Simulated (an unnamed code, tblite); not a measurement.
**The cluster ReO2−: one state, many levels**

How do method and basis change the picture of the cluster ReO2− (singlet)?

The runs use the unnamed code, Gaussian basis; as each input shows.

Levels to be run: GFN1-xTB, GFN2-xTB, PBE-D4/def2-TZVPD, r2SCAN-D4/def2-TZVPD, ωB97X-V/def2-TZVPD, B97M-V/def2-TZVPD, r2SCAN0-D4/def2-TZVPD, B2PLYP/def2-TZVPD, HF/def2-TZVPD, LC-ωPBE(0.10)/def2-TZVPD, LC-ωPBE(0.15)/def2-TZVPD, LC-ωPBE(0.20)/def2-TZVPD, LC-ωPBE(0.30)/def2-TZVPD, PBE-D4/def2-SVPD, PBE0-D4/def2-SVPD, CCSD(T)/def2-TZVPPD, MP2/def2-TZVPD, RPA/def2-TZVPD.

## 1. The relaxed structure

The singlet was relaxed beforehand with PBE-D4/def2-TZVPD. At that level it is the lowest of the isomers that a small search found.

3 atoms, charge -1, spin multiplicity 1.

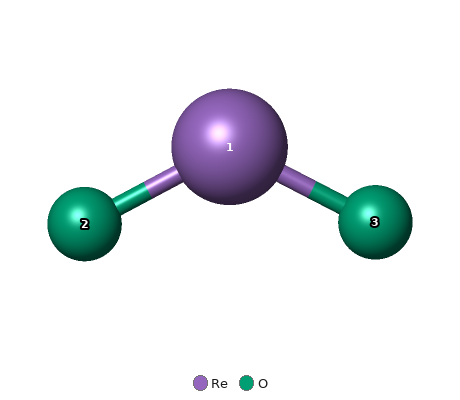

The geometry (rhenium purple, oxygen teal); atoms are numbered from 1 in the order of the file.

Re takes a core potential in the def2 sets. No spin-orbit coupling is included. The ion is computed in the gas phase, without counter-ions or solvent.

PBE0-D4/def2-TZVPD was run before; its log isn't repeated, and its numbers join the tables.

## 2. GFN1-xTB

Tight binding, by tblite at 300 K electronic temperature and without a spin-polarisation term:

```python
tblite.interface.Calculator('GFN1-xTB', numbers, positions, charge=-1, uhf=0).singlepoint()
```

Energy -323.2103 eV, HOMO -3.12 eV, LUMO -2.35 eV.

## 3. GFN2-xTB

Tight binding, by tblite at 300 K electronic temperature and without a spin-polarisation term:

```python
tblite.interface.Calculator('GFN2-xTB', numbers, positions, charge=-1, uhf=0).singlepoint()
```

Energy -314.2418 eV, HOMO -3.57 eV, LUMO -2.04 eV.

## 4. PBE-D4/def2-TZVPD

start.molden holds the orbitals of an earlier run on this state, given as this run's starting guess.

in.yaml reads:

```yaml
crystal:
  periodic: [false, false, false]
  atoms:
    - {symbol: Re, position_ang: [0.529475, -0.015062, 0.082526]}
    - {symbol: O, position_ang: [-0.193991, 1.527054, -0.217837]}
    - {symbol: O, position_ang: [-0.335483, -1.511992, 0.135311]}
basis:
  gaussian: {orbitals: def2-TZVPD, initial_orbitals: start.molden}
total_charge: -1
hamiltonian: {xc: pbe, dispersion: d4}
scf: {omitted_lower_state_checks: [starts]}
output: {orbitals: {seedname: orbitals}}
```

Launch:

```sh
$ dft run in.yaml --threads 4 --pin off --events-out ev --progress --plain --max-ram 3916MiB
```

What it wrote:

```text
Functional definition: PBE
  name "PBE"
  cite "Perdew, Burke & Ernzerhof, Phys. Rev. Lett. 77, 3865 (1996) doi:10.1103/PhysRevLett.77.3865"
  parent pbe
  parameter kappa = 0.804
  parameter beta = 0.06672455060314922
  exchange = pbe_x(kappa = kappa, mu = beta*pi^2/3)
  correlation = pbe_c(beta = beta)
these checks for a lower state are left out or cut short: starts
735 factors; their error is unknown
mean field evaluation 1: about -6225.2027 eV, gradient 8.5e0 eV
mean field evaluation 2: about -6225.3371 eV, gradient 1.9e-1 eV
mean field evaluation 4: about -6225.3330 eV, gradient 8.7e-2 eV
mean field evaluation 8: about -6225.3330 eV, gradient 7.0e-5 eV
mean field -6225.33297947 eV, -228.7767673134 hartree, gradient 8.3e-6 eV, S^2 0.000000; 0 other end points of the search recorded, 0 dependent functions left out
reference -6225.33301824 eV, -228.7767687381 hartree; 16, 16 occupied and 107, 107 virtual orbitals, 735 factors
Total energy: -6225.40010635 eV, -228.7792341806 hartree
Checks for a lower state left out: starts
```

Run time: 0.65 s. Hardware: 4 threads of Arm Neoverse V2, shared host.

From the report: HOMO 0.96 eV, LUMO 1.02 eV. Doubts: highest occupied level lies above zero.

## 5. r2SCAN-D4/def2-TZVPD

Changes to in.yaml since step 4:

```diff
@@ -9,3 +9,3 @@
 total_charge: -1
-hamiltonian: {xc: pbe, dispersion: d4}
+hamiltonian: {xc: r2scan, dispersion: d4}
 scf: {omitted_lower_state_checks: [starts]}
```

Same command.

What it wrote:

```text
Functional definition: r2SCAN
  name "r2SCAN"
  cite "Furness, Kaplan, Ning, Perdew & Sun, J. Phys. Chem. Lett. 11, 8208 (2020) doi:10.1021/acs.jpclett.0c02405"
  cite "Furness, Kaplan, Ning, Perdew & Sun, J. Phys. Chem. Lett. 11, 9248 (2020) doi:10.1021/acs.jpclett.0c03077"
  parent r2scan
  parameter k0 = 0.174
  parameter k1 = 0.065
  parameter a1 = 4.9479
  exchange = r2scan_x(k0 = k0, k1 = k1, a1 = a1)
  correlation = r2scan_c
these checks for a lower state are left out or cut short: starts
735 factors; their error is unknown
mean field evaluation 1: about -6226.9021 eV, gradient 4.6e0 eV
mean field evaluation 2: about -6226.9496 eV, gradient 7.5e-2 eV
mean field evaluation 4: about -6226.9433 eV, gradient 3.4e-4 eV
mean field evaluation 8: about -6226.9433 eV, gradient 2.6e-5 eV
mean field evaluation 16: about -6226.9433 eV, gradient 9.8e-6 eV
mean field -6226.94326697 eV, -228.8359442874 hartree, gradient 9.8e-6 eV, S^2 0.000000; 0 other end points of the search recorded, 0 dependent functions left out
reference -6226.94328113 eV, -228.8359448077 hartree; 16, 16 occupied and 107, 107 virtual orbitals, 735 factors
Total energy: -6226.95700591 eV, -228.8364491842 hartree
Checks for a lower state left out: starts
```

Wall time 1.4 s (4 threads of Arm Neoverse V2, shared host).

Report: HOMO 0.67 eV, LUMO 1.21 eV. Doubts: highest occupied level lies above zero.

## 6. ωB97X-V/def2-TZVPD

Changes to in.yaml since step 5:

```diff
@@ -9,4 +9,4 @@
 total_charge: -1
-hamiltonian: {xc: r2scan, dispersion: d4}
+hamiltonian: {xc: {name: wB97X-V}}
 scf: {omitted_lower_state_checks: [starts]}
-output: {orbitals: {seedname: orbitals}}
+output: {forces: true, orbitals: {seedname: orbitals}}
```

Same command.

What it wrote:

```text
Functional definition: wB97X-V
  name "wB97X-V"
  cite "Mardirossian & Head-Gordon, Phys. Chem. Chem. Phys. 16, 9904 (2014) doi:10.1039/C3CP54374A"
  cite "Becke, J. Chem. Phys. 107, 8554 (1997) doi:10.1063/1.475007"
  cite "Vydrov & Van Voorhis, J. Chem. Phys. 133, 244103 (2010) doi:10.1063/1.3521275"
  parameter omega = 0.3/bohr
  parameter cx = 0.167
  parameter cx1 = 0.603
  parameter cx2 = 1.194
  parameter css0 = 0.556
  parameter css1 = -0.257
  parameter cos0 = 1.219
  parameter cos1 = -1.850
  parameter b = 6.0
  parameter c = 0.01
  exchange = spin_sum(e_x_unif_sr(omega)*poly(b97_u_x, 1 - cx, cx1, cx2)) + cx*exact_x_sr(omega) + exact_x_lr(omega)
  correlation = spin_sum(e_c_pw_same_spin*poly(b97_u_same, css0, css1))
      + integral(e_c_pw_opposite_spin*poly(b97_u_opposite, cos0, cos1)) + vv10(b, c)
these checks for a lower state are left out or cut short: starts
764 factors; their error is unknown
184 factors; integrals over basis functions are off by at most 2.1e-5 eV
mean field evaluation 1: about -6224.7625 eV, gradient 7.8e0 eV
mean field evaluation 2: about -6224.8273 eV, gradient 1.5e-1 eV
mean field evaluation 4: about -6224.8516 eV, gradient 1.1e-3 eV
mean field evaluation 8: about -6224.8516 eV, gradient 2.7e-5 eV
mean field -6224.85163692 eV, -228.7590783007 hartree, gradient 2.6e-6 eV, S^2 0.000000; 0 other end points of the search recorded, 0 dependent functions left out
the calculation of the forces begins
reference -6224.85163496 eV, -228.7590782288 hartree; 16, 16 occupied and 107, 107 virtual orbitals, 764 factors
Total energy: -6224.85163496 eV, -228.7590782288 hartree
Atom 0 at     0.529475    -0.015062     0.082526 Å, force    -1.315907     0.037433    -0.205102 eV/Å
Atom 1 at    -0.193991     1.527054    -0.217837 Å, force     0.622646    -0.777072     0.190675 eV/Å
Atom 2 at    -0.335483    -1.511992     0.135311 Å, force     0.693261     0.739640     0.014428 eV/Å
Dipole moment:     0.257866    -0.007335     0.040192 e Å
Checks for a lower state left out: starts
```

Wall time 6.5 s (4 threads of Arm Neoverse V2, shared host).

From the report: HOMO -2.95 eV, LUMO 4.17 eV.

## 7. B97M-V/def2-TZVPD

Changes to in.yaml since step 6:

```diff
@@ -9,4 +9,4 @@
 total_charge: -1
-hamiltonian: {xc: {name: wB97X-V}}
+hamiltonian: {xc: {name: B97M-V}}
 scf: {omitted_lower_state_checks: [starts]}
-output: {forces: true, orbitals: {seedname: orbitals}}
+output: {orbitals: {seedname: orbitals}}
```

Launched as before.

What it wrote:

```text
Functional definition: B97M-V
  name "B97M-V"
  cite "Mardirossian & Head-Gordon, J. Chem. Phys. 142, 074111 (2015) doi:10.1063/1.4907719"
  cite "Becke, J. Chem. Phys. 107, 8554 (1997) doi:10.1063/1.475007"
  cite "Vydrov & Van Voorhis, J. Chem. Phys. 133, 244103 (2010) doi:10.1063/1.3521275"
  # Of w^i u^j: cxij and so on, Table III.
  parameter cx00 = 1.000
  parameter cx01 = 1.308
  parameter cx02 = 1.901
  parameter cx10 = 0.416
  parameter cx11 = 3.070
  parameter css00 = 1.000
  parameter css02 = -1.855
  parameter css10 = -5.668
  parameter css32 = -20.497
  parameter css42 = -20.364
  parameter cos00 = 1.000
  parameter cos01 = 1.573
  parameter cos03 = -6.298
  parameter cos10 = 2.535
  parameter cos32 = -6.427
  parameter b = 6.0
  parameter c = 0.01
  gx(w, u) = cx00 + cx01*u + cx02*u^2 + (cx10 + cx11*u)*w
  gss(w, u) = css00 + css02*u^2 + css10*w + (css32*w^3 + css42*w^4)*u^2
  gos(w, u) = cos00 + cos01*u + cos03*u^3 + cos10*w + cos32*w^3*u^2
  exchange = spin_sum(e_x_unif_s*gx(b97_w, b97_u_x))
  correlation = spin_sum(e_c_pw_mod_same_spin*gss(b97_w, b97_u_same))
      + integral(e_c_pw_mod_opposite_spin*gos(b97_w_opposite, b97_u_opposite)) + vv10(b, c)
these checks for a lower state are left out or cut short: starts
735 factors; their error is unknown
mean field evaluation 1: about -6226.1056 eV, gradient 1.2e1 eV
mean field evaluation 2: about -6226.2463 eV, gradient 2.0e-1 eV
mean field evaluation 4: about -6226.2432 eV, gradient 1.2e-1 eV
mean field evaluation 8: about -6226.2432 eV, gradient 7.1e-6 eV
mean field -6226.24318643 eV, -228.8102168021 hartree, gradient 7.1e-6 eV, S^2 0.000000; 0 other end points of the search recorded, 0 dependent functions left out
reference -6226.24324468 eV, -228.8102189427 hartree; 16, 16 occupied and 107, 107 virtual orbitals, 735 factors
Total energy: -6226.24324468 eV, -228.8102189427 hartree
Checks for a lower state left out: starts
```

Run time: 3.1 s. Hardware: 4 threads of Arm Neoverse V2, shared host.

Report: HOMO 0.37 eV, LUMO 1.30 eV. Doubts: highest occupied level lies above zero.

## 8. r2SCAN0-D4/def2-TZVPD

Changes to in.yaml since step 7:

```diff
@@ -9,3 +9,3 @@
 total_charge: -1
-hamiltonian: {xc: {name: B97M-V}}
+hamiltonian: {xc: {name: r2SCAN0}, dispersion: d4}
 scf: {omitted_lower_state_checks: [starts]}
```

Same command.

What it wrote:

```text
Functional definition: r2SCAN0
  name "r2SCAN0"
  cite "Bursch, Neugebauer, Ehlert & Grimme, J. Chem. Phys. 156, 134105 (2022) doi:10.1063/5.0086040"
  cite "Furness, Kaplan, Ning, Perdew & Sun, J. Phys. Chem. Lett. 11, 8208 (2020) doi:10.1021/acs.jpclett.0c02405"
  cite "Furness, Kaplan, Ning, Perdew & Sun, J. Phys. Chem. Lett. 11, 9248 (2020) doi:10.1021/acs.jpclett.0c03077"
  parent r2scan
  parameter a = 0.25
  parameter k0 = 0.174
  parameter k1 = 0.065
  parameter a1 = 4.9479
  exchange = (1 - a)*r2scan_x(k0 = k0, k1 = k1, a1 = a1) + a*exact_x
  correlation = r2scan_c
these checks for a lower state are left out or cut short: starts
790 factors; their error is unknown
mean field evaluation 1: about -6223.8281 eV, gradient 4.6e0 eV
mean field evaluation 2: about -6223.8516 eV, gradient 3.9e-2 eV
mean field evaluation 4: about -6223.8841 eV, gradient 1.1e-4 eV
mean field evaluation 8: about -6223.8841 eV, gradient 8.4e-6 eV
mean field evaluation 16: about -6223.8841 eV, gradient 1.1e-5 eV
mean field -6223.88412451 eV, -228.7235228755 hartree, gradient 1.1e-5 eV, S^2 0.000000; 0 other end points of the search recorded, 0 dependent functions left out
reference -6223.88413599 eV, -228.7235232975 hartree; 16, 16 occupied and 107, 107 virtual orbitals, 790 factors
Total energy: -6223.90121616 eV, -228.7241509821 hartree
Checks for a lower state left out: starts
```

Run time: 2.9 s. Hardware: 4 threads of Arm Neoverse V2, shared host.

From the report: HOMO -0.65 eV, LUMO 2.12 eV.

## 9. B2PLYP/def2-TZVPD

Changes to in.yaml since step 8:

```diff
@@ -9,4 +9,3 @@
 total_charge: -1
-hamiltonian: {xc: {name: r2SCAN0}, dispersion: d4}
+hamiltonian: {xc: {name: B2PLYP}}
 scf: {omitted_lower_state_checks: [starts]}
-output: {orbitals: {seedname: orbitals}}
```

The command is unchanged.

What it wrote:

```text
Functional definition: B2PLYP
  name "B2PLYP"
  cite "Grimme, J. Chem. Phys. 124, 034108 (2006) doi:10.1063/1.2148954"
  cite "Becke, Phys. Rev. A 38, 3098 (1988) doi:10.1103/PhysRevA.38.3098"
  cite "Lee, Yang & Parr, Phys. Rev. B 37, 785 (1988) doi:10.1103/PhysRevB.37.785"
  parameter a = 0.53
  parameter c = 0.27
  exchange = (1 - a)*b88_x + a*exact_x
  correlation = (1 - c)*lyp_c + c*(mp2_os + mp2_ss)
these checks for a lower state are left out or cut short: starts
879 factors; integrals over basis functions are off by at most 5.4e-4 eV
mean field evaluation 1: about -6212.4381 eV, gradient 7.9e0 eV
mean field evaluation 2: about -6212.5865 eV, gradient 3.0e-1 eV
mean field evaluation 4: about -6212.5924 eV, gradient 3.5e-3 eV
mean field evaluation 8: about -6212.5924 eV, gradient 1.6e-6 eV
mean field -6212.59236356 eV, -228.3085583144 hartree, gradient 1.5e-6 eV, S^2 0.000000; 0 other end points of the search recorded, 0 dependent functions left out; unrestricted orbitals would lower it
2 core orbitals not correlated: weight in the atoms' cores, before any rotation towards them, 1.000 or more for the frozen orbitals, at most 0.000 for the correlated occupied ones
reference -6212.59249039 eV, -228.3085629756 hartree; 14, 14 occupied and 107, 107 virtual orbitals, 879 factors
second order -32.82573618 eV of doubles, -0.00000000 eV of singles
Total energy: -6221.45543916 eV, -228.6342703353 hartree
Checks for a lower state left out: starts
```

Run time: 1.8 s. Hardware: 4 threads of Arm Neoverse V2, shared host.

 Doubts: restricted state is unstable towards broken spin symmetry.

## 10. HF/def2-TZVPD

Changes to in.yaml since step 9:

```diff
@@ -9,3 +9,4 @@
 total_charge: -1
-hamiltonian: {xc: {name: B2PLYP}}
+hamiltonian: {xc: hf}
 scf: {omitted_lower_state_checks: [starts]}
+output: {orbitals: {seedname: orbitals}}
```

The command is unchanged.

What it wrote:

```text
Functional definition: HF
  name "HF"
  cite "Fock, Z. Phys. 61, 126 (1930) doi:10.1007/BF01340294"
  parent pbe
  exchange = exact_x
  correlation = 0
these checks for a lower state are left out or cut short: starts
949 factors; their error is unknown
mean field evaluation 1: about -6184.0987 eV, gradient 2.4e1 eV
mean field evaluation 2: about -6185.1056 eV, gradient 1.5e0 eV
mean field evaluation 4: about -6185.2765 eV, gradient 5.7e-1 eV
mean field evaluation 8: about -6185.2767 eV, gradient 2.3e-3 eV
mean field evaluation 16: about -6185.2767 eV, gradient 5.5e-6 eV
mean field -6185.27673664 eV, -227.3047275402 hartree, gradient 5.5e-6 eV, S^2 0.000000; 0 other end points of the search recorded, 0 dependent functions left out
reference -6185.27673664 eV, -227.3047275402 hartree; 16, 16 occupied and 107, 107 virtual orbitals, 949 factors
Total energy: -6185.27673664 eV, -227.3047275402 hartree
Checks for a lower state left out: starts
```

Run time: 0.55 s. Hardware: 4 threads of Arm Neoverse V2, shared host.

Report: HOMO -3.12 eV, LUMO 4.87 eV.

## 11. LC-ωPBE(0.10)/def2-TZVPD

Changes to in.yaml since step 10:

```diff
@@ -9,3 +9,3 @@
 total_charge: -1
-hamiltonian: {xc: hf}
+hamiltonian: {xc: {name: LC-wPBE, parameters: {omega: 0.1/bohr}}}
 scf: {omitted_lower_state_checks: [starts]}
```

Same command.

What it wrote:

```text
Functional definition: LC-wPBE
  name "LC-wPBE"
  cite "Vydrov & Scuseria, J. Chem. Phys. 125, 234109 (2006) doi:10.1063/1.2409292"
  cite "Heyd & Scuseria, J. Chem. Phys. 120, 7274 (2004) doi:10.1063/1.1668634"
  cite "Ernzerhof & Perdew, J. Chem. Phys. 109, 3313 (1998) doi:10.1063/1.476928"
  cite "Perdew, Burke & Ernzerhof, Phys. Rev. Lett. 77, 3865 (1996) doi:10.1103/PhysRevLett.77.3865"
  parent pbe
  parameter omega = 0.4/bohr
  exchange = pbe_x_sr(omega) + exact_x_lr(omega)
  correlation = pbe_c
  with omega = 0.1/bohr from the input
these checks for a lower state are left out or cut short: starts
735 factors; their error is unknown
53 factors; integrals over basis functions are off by at most 1.9e-5 eV
mean field evaluation 1: about -6225.9265 eV, gradient 9.2e0 eV
mean field evaluation 2: about -6226.0561 eV, gradient 1.8e-1 eV
mean field evaluation 4: about -6226.0519 eV, gradient 9.0e-2 eV
mean field evaluation 8: about -6226.0519 eV, gradient 1.3e-3 eV
mean field -6226.05192928 eV, -228.8031882316 hartree, gradient 2.1e-5 eV, S^2 0.000000; 0 other end points of the search recorded, 0 dependent functions left out
reference -6226.05192937 eV, -228.8031882346 hartree; 16, 16 occupied and 107, 107 virtual orbitals, 735 factors
Total energy: -6226.05192937 eV, -228.8031882346 hartree
Checks for a lower state left out: starts
```

Wall time 1.9 s (4 threads of Arm Neoverse V2, shared host).

From the report: HOMO -0.55 eV, LUMO 2.41 eV.

## 12. LC-ωPBE(0.15)/def2-TZVPD

Changes to in.yaml since step 11:

```diff
@@ -9,3 +9,3 @@
 total_charge: -1
-hamiltonian: {xc: {name: LC-wPBE, parameters: {omega: 0.1/bohr}}}
+hamiltonian: {xc: {name: LC-wPBE, parameters: {omega: 0.15/bohr}}}
 scf: {omitted_lower_state_checks: [starts]}
```

The command is unchanged.

What it wrote:

```text
Functional definition: LC-wPBE
  name "LC-wPBE"
  cite "Vydrov & Scuseria, J. Chem. Phys. 125, 234109 (2006) doi:10.1063/1.2409292"
  cite "Heyd & Scuseria, J. Chem. Phys. 120, 7274 (2004) doi:10.1063/1.1668634"
  cite "Ernzerhof & Perdew, J. Chem. Phys. 109, 3313 (1998) doi:10.1063/1.476928"
  cite "Perdew, Burke & Ernzerhof, Phys. Rev. Lett. 77, 3865 (1996) doi:10.1103/PhysRevLett.77.3865"
  parent pbe
  parameter omega = 0.4/bohr
  exchange = pbe_x_sr(omega) + exact_x_lr(omega)
  correlation = pbe_c
  with omega = 0.15/bohr from the input
these checks for a lower state are left out or cut short: starts
735 factors; their error is unknown
90 factors; integrals over basis functions are off by at most 9.0e-5 eV
mean field evaluation 1: about -6225.9844 eV, gradient 8.8e0 eV
mean field evaluation 2: about -6226.0850 eV, gradient 1.4e-1 eV
mean field evaluation 4: about -6226.0719 eV, gradient 1.1e-3 eV
mean field evaluation 8: about -6226.0719 eV, gradient 8.8e-6 eV
mean field evaluation 16: about -6226.0719 eV, gradient 1.2e-5 eV
mean field -6226.07191259 eV, -228.8039226047 hartree, gradient 1.2e-5 eV, S^2 0.000000; 0 other end points of the search recorded, 0 dependent functions left out
reference -6226.07191263 eV, -228.8039226059 hartree; 16, 16 occupied and 107, 107 virtual orbitals, 735 factors
Total energy: -6226.07191263 eV, -228.8039226059 hartree
Checks for a lower state left out: starts
```

It took 1.5 s on 4 threads of Arm Neoverse V2, shared host.

HOMO -1.19 eV, LUMO 2.98 eV.

## 13. LC-ωPBE(0.20)/def2-TZVPD

Changes to in.yaml since step 12:

```diff
@@ -9,3 +9,3 @@
 total_charge: -1
-hamiltonian: {xc: {name: LC-wPBE, parameters: {omega: 0.15/bohr}}}
+hamiltonian: {xc: {name: LC-wPBE, parameters: {omega: 0.2/bohr}}}
 scf: {omitted_lower_state_checks: [starts]}
```

The command is unchanged.

What it wrote:

```text
Functional definition: LC-wPBE
  name "LC-wPBE"
  cite "Vydrov & Scuseria, J. Chem. Phys. 125, 234109 (2006) doi:10.1063/1.2409292"
  cite "Heyd & Scuseria, J. Chem. Phys. 120, 7274 (2004) doi:10.1063/1.1668634"
  cite "Ernzerhof & Perdew, J. Chem. Phys. 109, 3313 (1998) doi:10.1063/1.476928"
  cite "Perdew, Burke & Ernzerhof, Phys. Rev. Lett. 77, 3865 (1996) doi:10.1103/PhysRevLett.77.3865"
  parent pbe
  parameter omega = 0.4/bohr
  exchange = pbe_x_sr(omega) + exact_x_lr(omega)
  correlation = pbe_c
  with omega = 0.2/bohr from the input
these checks for a lower state are left out or cut short: starts
735 factors; their error is unknown
138 factors; integrals over basis functions are off by at most 4.8e-6 eV
mean field evaluation 1: about -6225.9354 eV, gradient 8.3e0 eV
mean field evaluation 2: about -6226.0079 eV, gradient 8.7e-2 eV
mean field evaluation 4: about -6225.9943 eV, gradient 4.7e-4 eV
mean field evaluation 8: about -6225.9943 eV, gradient 2.3e-5 eV
mean field evaluation 16: about -6225.9943 eV, gradient 1.1e-5 eV
mean field -6225.99432109 eV, -228.8010711695 hartree, gradient 1.1e-5 eV, S^2 0.000000; 0 other end points of the search recorded, 0 dependent functions left out
reference -6225.99432111 eV, -228.8010711702 hartree; 16, 16 occupied and 107, 107 virtual orbitals, 735 factors
Total energy: -6225.99432111 eV, -228.8010711702 hartree
Checks for a lower state left out: starts
```

Run time: 1.5 s. Hardware: 4 threads of Arm Neoverse V2, shared host.

HOMO -1.73 eV, LUMO 3.43 eV.

## 14. LC-ωPBE(0.30)/def2-TZVPD

Changes to in.yaml since step 13:

```diff
@@ -9,3 +9,3 @@
 total_charge: -1
-hamiltonian: {xc: {name: LC-wPBE, parameters: {omega: 0.2/bohr}}}
+hamiltonian: {xc: {name: LC-wPBE, parameters: {omega: 0.3/bohr}}}
 scf: {omitted_lower_state_checks: [starts]}
```

The command is unchanged.

What it wrote:

```text
Functional definition: LC-wPBE
  name "LC-wPBE"
  cite "Vydrov & Scuseria, J. Chem. Phys. 125, 234109 (2006) doi:10.1063/1.2409292"
  cite "Heyd & Scuseria, J. Chem. Phys. 120, 7274 (2004) doi:10.1063/1.1668634"
  cite "Ernzerhof & Perdew, J. Chem. Phys. 109, 3313 (1998) doi:10.1063/1.476928"
  cite "Perdew, Burke & Ernzerhof, Phys. Rev. Lett. 77, 3865 (1996) doi:10.1103/PhysRevLett.77.3865"
  parent pbe
  parameter omega = 0.4/bohr
  exchange = pbe_x_sr(omega) + exact_x_lr(omega)
  correlation = pbe_c
  with omega = 0.3/bohr from the input
these checks for a lower state are left out or cut short: starts
735 factors; their error is unknown
184 factors; integrals over basis functions are off by at most 2.1e-5 eV
mean field evaluation 1: about -6225.5399 eV, gradient 7.7e0 eV
mean field evaluation 2: about -6225.6056 eV, gradient 1.0e-1 eV
mean field evaluation 4: about -6225.5919 eV, gradient 3.5e-4 eV
mean field evaluation 8: about -6225.5919 eV, gradient 2.3e-5 eV
mean field evaluation 16: about -6225.5919 eV, gradient 1.6e-5 eV
mean field -6225.59190860 eV, -228.7862827835 hartree, gradient 1.6e-5 eV, S^2 0.000000; 0 other end points of the search recorded, 0 dependent functions left out
reference -6225.59190861 eV, -228.7862827838 hartree; 16, 16 occupied and 107, 107 virtual orbitals, 735 factors
Total energy: -6225.59190861 eV, -228.7862827838 hartree
Checks for a lower state left out: starts
```

Run time: 1.6 s. Hardware: 4 threads of Arm Neoverse V2, shared host.

Report: HOMO -2.60 eV, LUMO 4.00 eV.

(Continued in part 2 of 2.)
